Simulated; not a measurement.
# Thermal expansion of LiF

Griceite (LiF, space group Fm3̄m, No. 225); a = 3.990 Å. Computed with r²SCAN phonons from the program in the quasi-harmonic approximation.

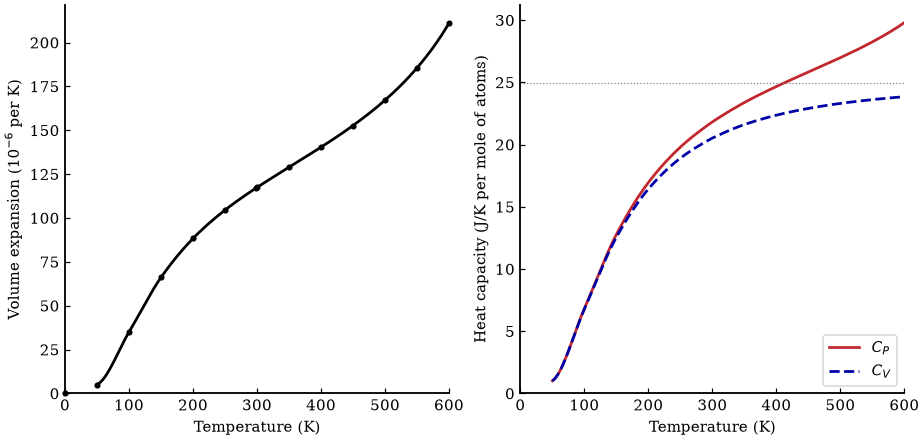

At 300 K the volume grows by 117.4 × 10⁻⁶ per kelvin, which is 39.1 × 10⁻⁶ for a length. At 600 K the heat capacity at constant pressure exceeds that at constant volume by 6.0 J/K per mole of atoms. These are quasi-harmonic values: phonons at several volumes, no other anharmonic effects.

Run time: 68 min on 4 threads of Intel Xeon at 2.70GHz, shared host (DFPT phonons and thermal expansion, r2SCAN, LiF, 2 atoms, k-mesh 12×12×12, cutoff 580 eV, q-mesh 4×4×4).
